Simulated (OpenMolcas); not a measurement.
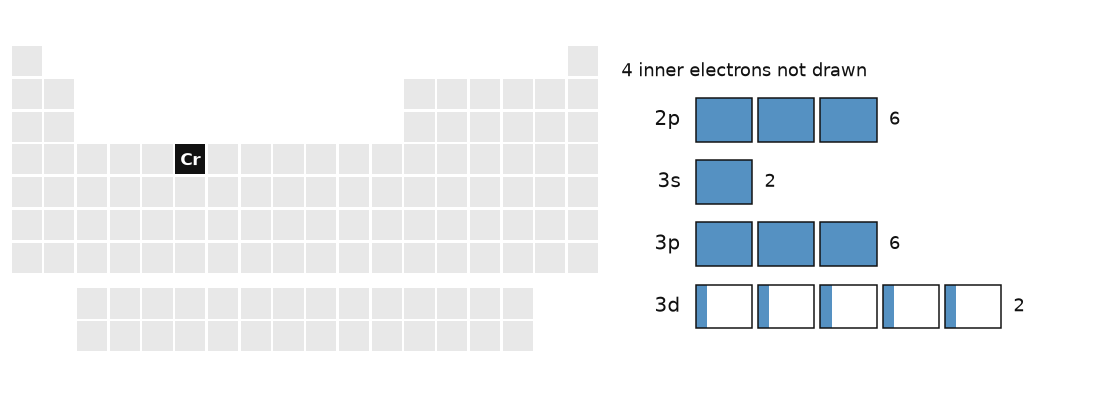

*Left, the place of chromium in the periodic table; right, the outer shells of the leading configuration of the lowest level: a box for each of the 2l + 1 orbitals, shaded by the share of the shell that is filled, with the electron count at the right.*

# Multiconfigurational calculation, with input and output: Cr⁴⁺

System: Cr⁴⁺, among 6 point charges of −2.2 e at 1.56 Å, octahedron (Oh), whose field is part of the energies.
Method: state-averaged SS-CASPT2, IPEA shift 0.25, imaginary shift 0.1 hartree, closed shells 3s 3p correlated, active space 2 electrons in the shell 3d, basis ANO-RCC-VDZP, DKH2 scalar Hamiltonian, spin-orbit coupling by RASSI with atomic mean-field integrals (OpenMolcas).

## Input
```
&GATEWAY
Coord
1

Cr 0.0 0.0 0.0
Basis=ANO-RCC-VDZP
Group=XYZ
NoMove
AngMom=0.0 0.0 0.0
AMFI
XField
3 Angstrom 0
1.560000 0.000000 0.000000 -2.200000
0.000000 1.560000 0.000000 -2.200000
0.000000 0.000000 1.560000 -2.200000
&SEWARD
&RASSCF
FileOrb=start.orb
Symmetry=1
Spin=3
nActEl=2 0 0
Inactive=3 6
Ras2=5 0
CIRoot=10 10 1
SDav=10
CIMx=300
Iter=120 100
PrWF=0.3
OrbListing=Nothing
MaxOrb=0
>>> COPY $Project.JobIph JOB001
&RASSCF
FileOrb=start.orb
Symmetry=1
Spin=1
nActEl=2 0 0
Inactive=3 6
Ras2=5 0
CIRoot=15 15 1
SDav=15
CIMx=300
Iter=120 100
PrWF=0.3
OrbListing=Nothing
MaxOrb=0
>>> COPY $Project.JobIph JOB002
&RASSI
NrOfJobIphs=2 10 15
1 2 3 4 5 6 7 8 9 10
1 2 3 4 5 6 7 8 9 10 11 12 13 14 15
IphNames
JOB001
JOB002
EJob
SpinOrbit
DIPRint=1.0
SOCoupling=1000.0
Subsets=2
Property=9
'ANGMOM' 1 'ANGMOM' 2 'ANGMOM' 3 'MLTPL  1' 1 'MLTPL  1' 2 'MLTPL  1' 3
'AMFI' 1 'AMFI' 2 'AMFI' 3
SOProperty=3
'ANGMOM' 1 'ANGMOM' 2 'ANGMOM' 3
>>> COPY JOB001 $Project.JobIph
&CASPT2
Multistate=10 1 2 3 4 5 6 7 8 9 10
NoMult
Frozen=2 3
IPEA=0.25
Imaginary=0.1
MaxIter=60
WThr=0.0 0.3 0.05
PrWF=0.5
NoMix
>>> COPY JOB002 $Project.JobIph
&CASPT2
Multistate=15 1 2 3 4 5 6 7 8 9 10 11 12 13 14 15
NoMult
Frozen=2 3
IPEA=0.25
Imaginary=0.1
MaxIter=60
WThr=0.0 0.3 0.05
PrWF=0.5
NoMix
```

The file start.orb holds starting orbitals from an earlier step. A driver script formed the levels outside the program, from RASSI's spin-orbit matrix and the CASPT2 energies (for multi-state variants, the effective Hamiltonian), averaged over the components of each term or state. The log and the time are those of the CASPT2 step.

Launched with:
```bash
OMP_NUM_THREADS=1 MOLCAS_MEM=1689 MOLCAS_PROJECT=a pymolcas a.inp > a.log  # once for each step of the input, in one work folder
```

## The program's output (extracts)
```
--- CASPT2 ---
Orbital specifications:
      -----------------------

      Symmetry species                           1   2
                                                ag  au
      Frozen orbitals                            2   3
      Inactive orbitals                          1   3
      Active orbitals                            5   0
      Secondary orbitals                         7  13
      Deleted orbitals                           0   0
      Number of basis functions                 15  19
Type of calculation                        SS-CASPT2
      Fock operator                              state-specific
      IPEA shift                                 0.25
      Real shift                                 0.00
      Imaginary shift                            0.10
      The input orbitals will be transformed to quasi-canonical
Reference energy:       -1063.9549558827
      E2 (Non-variational):      -0.2333385245
      Shift correction:          -0.0000698721
      E2 (Variational):          -0.2334083966
      Total energy:           -1064.1883642792
      Residual norm:              0.0000002378
      Reference weight:           0.96332
      Contributions to the CASPT2 correlation energy
      Active & Virtual Only:         -0.0045359535
      One Inactive Excited:          -0.0790811556
      Two Inactive Excited:          -0.1497214154
Reference energy:       -1063.9549558827
      E2 (Non-variational):      -0.2333452099
      Shift correction:          -0.0000699043
      E2 (Variational):          -0.2334151142
      Total energy:           -1064.1883709969
      Residual norm:              0.0000002384
      Reference weight:           0.96331
      Contributions to the CASPT2 correlation energy
      Active & Virtual Only:         -0.0045393107
      One Inactive Excited:          -0.0790757393
      Two Inactive Excited:          -0.1497301600
::    CASPT2 Root  1     Total energy:  -1064.18836428
::    CASPT2 Root  2     Total energy:  -1064.18837100
::    CASPT2 Root  3     Total energy:  -1064.18870940
::    CASPT2 Root  4     Total energy:  -1064.13830411
::    CASPT2 Root  5     Total energy:  -1064.13822750
::    CASPT2 Root  6     Total energy:  -1064.13847431
::    CASPT2 Root  7     Total energy:  -1064.08143214
::    CASPT2 Root  8     Total energy:  -1064.07367860
::    CASPT2 Root  9     Total energy:  -1064.07393343
::    CASPT2 Root 10     Total energy:  -1064.07392411
--- CASPT2 ---
Orbital specifications:
      -----------------------

      Symmetry species                           1   2
                                                ag  au
      Frozen orbitals                            2   3
      Inactive orbitals                          1   3
      Active orbitals                            5   0
      Secondary orbitals                         7  13
      Deleted orbitals                           0   0
      Number of basis functions                 15  19
Type of calculation                        SS-CASPT2
      Fock operator                              state-specific
      IPEA shift                                 0.25
      Real shift                                 0.00
      Imaginary shift                            0.10
      The input orbitals will be transformed to quasi-canonical
Reference energy:       -1063.8773496217
      E2 (Non-variational):      -0.2445369907
      Shift correction:          -0.0000808021
      E2 (Variational):          -0.2446177928
      Total energy:           -1064.1219674145
      Residual norm:              0.0000002360
      Reference weight:           0.96041
      Contributions to the CASPT2 correlation energy
      Active & Virtual Only:         -0.0088163665
      One Inactive Excited:          -0.0804539868
      Two Inactive Excited:          -0.1552666374
Reference energy:       -1063.8773496217
      E2 (Non-variational):      -0.2445094488
      Shift correction:          -0.0000807237
      E2 (Variational):          -0.2445901725
      Total energy:           -1064.1219397942
      Residual norm:              0.0000002322
      Reference weight:           0.96042
      Contributions to the CASPT2 correlation energy
      Active & Virtual Only:         -0.0088118294
      One Inactive Excited:          -0.0804345635
      Two Inactive Excited:          -0.1552630559
::    CASPT2 Root  1     Total energy:  -1064.12196741
::    CASPT2 Root  2     Total energy:  -1064.12193979
::    CASPT2 Root  3     Total energy:  -1064.12199861
::    CASPT2 Root  4     Total energy:  -1064.11737908
::    CASPT2 Root  5     Total energy:  -1064.11737885
::    CASPT2 Root  6     Total energy:  -1064.05450292
::    CASPT2 Root  7     Total energy:  -1064.05454059
::    CASPT2 Root  8     Total energy:  -1064.05454061
::    CASPT2 Root  9     Total energy:  -1064.05612608
::    CASPT2 Root 10     Total energy:  -1064.03586956
::    CASPT2 Root 11     Total energy:  -1064.03579209
::    CASPT2 Root 12     Total energy:  -1064.03580207
::    CASPT2 Root 13     Total energy:  -1063.99557523
::    CASPT2 Root 14     Total energy:  -1063.99561196
::    CASPT2 Root 15     Total energy:  -1063.88709130
```

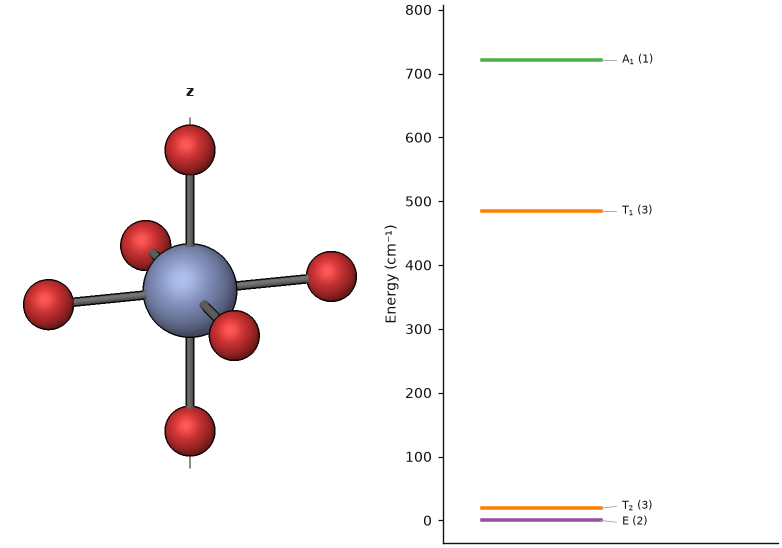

*Cr⁴⁺ (3d²) among 6 point charges of −2.2 e at 1.56 Å, arranged as: octahedron (Oh), with its levels. Labels give the representation in O, Td, D4 or D3 as the site allows (double group for half-integer spin) where it could be assigned and, in brackets, the degeneracy; spin-free states, where drawn, share the zero of the spin-orbit levels.*

The ground level is E, doubly degenerate, 100 % from states of spin multiplicity 3. Its principal g values are all close to zero. The next level lies at 19 cm⁻¹ (T₂).

## Summary

- outcome: converged
- energy of the lowest spin-free term: −1064.18848 hartree
- energy of the lowest spin-orbit level: −1064.18969 hartree
- CASPT2 correlation energy: −0.2335 hartree
- largest spread among components of a term: 75.7 cm⁻¹
- lowest reference weight: 0.955
- hardware: 1 thread of Arm Neoverse V2, 24 GiB of memory available, shared host
- wall time: 1.4 s

## Remarks

The components of ³T1, which symmetry makes degenerate, are split by 76 cm⁻¹ in CASPT2, and those of 2 more by over 50 cm⁻¹. This is an artefact; the levels of such states rest on averages and are uncertain by about as much. To bear in mind: point charges lack covalency, field too small at true ligand charges.
